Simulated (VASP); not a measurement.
# Band structures of SnO₂ and PbO₂

SnO₂ and PbO₂ in one structure type (P4₂/mnm), both from an r²SCAN calculation by VASP. They differ in one element alone, Sn and Pb, which stand in one column of the periodic table. Each panel has its zero at its own valence-band top.

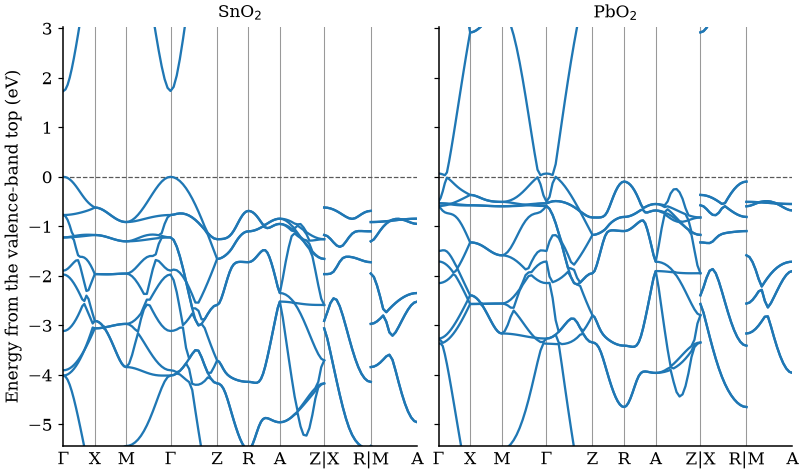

| compound | a (Å) | gap on the path (eV) | kind | valence top | conduction bottom |
| --- | --- | --- | --- | --- | --- |
| SnO₂ | 4.76 | 1.73 | direct | Γ | Γ |
| PbO₂ | 4.97 | 0.03 | indirect | between Γ and Z (about 20 % of the way from Γ) | between Γ and X (about 20 % of the way from Γ) |

From SnO₂ to PbO₂ the gap falls, from 1.73 to 0.03 eV. SnO₂ is direct and PbO₂ is indirect. Spin–orbit coupling is left out, which matters most for the heaviest of them.

Measured cost of the runs behind these results (VASP, SCF and bands, 6 atoms, k-mesh 6×6×8, cutoff 520 eV), on shared hosts:

| level | formula | hardware | wall time |
| --- | --- | --- | --- |
| r2SCAN | SnO2 | 4 MPI ranks of Intel Xeon Platinum 8259CL at 2.50GHz (Skylake/Cascade Lake) | 3 min |
| r2SCAN+rVV10 | PbO2 | 4 MPI ranks of Intel Xeon 6975P-C (Granite Rapids) | 5.2 min |
